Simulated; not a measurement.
# Relaxation around a Mg vacancy in MgB₂C₂

A Mg vacancy in MgB₂C₂, a crystal with space group Pnnm: neutral, in a supercell of 59 atoms. The atoms were relaxed with PBEsol.

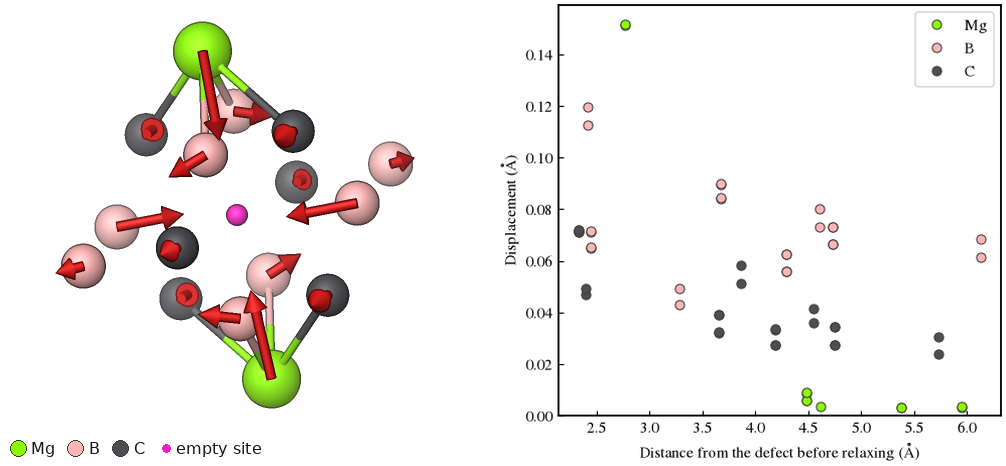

Left: the surroundings of the defect before relaxing, with arrows 10 times as long as the displacements. Right: how far each atom moves.

The nearest neighbours of the empty site are six C and six B. Some of them move toward it and others away: C from 2.33–2.39 Å to 2.35–2.44 Å; B from 2.42–2.44 Å to 2.32–2.44 Å. Most of their motion is sideways. The largest displacement is 0.15 Å; beyond 4.1 Å, half the shortest distance between a defect and its periodic image, no atom moves by more than 0.08 Å.

Run time: 28 s on 4 threads of Arm Neoverse V1, shared host (relaxation of atoms, PBEsol, Mg11B24C24, 59 atoms, k-mesh 1×1×1, cutoff 420 eV).
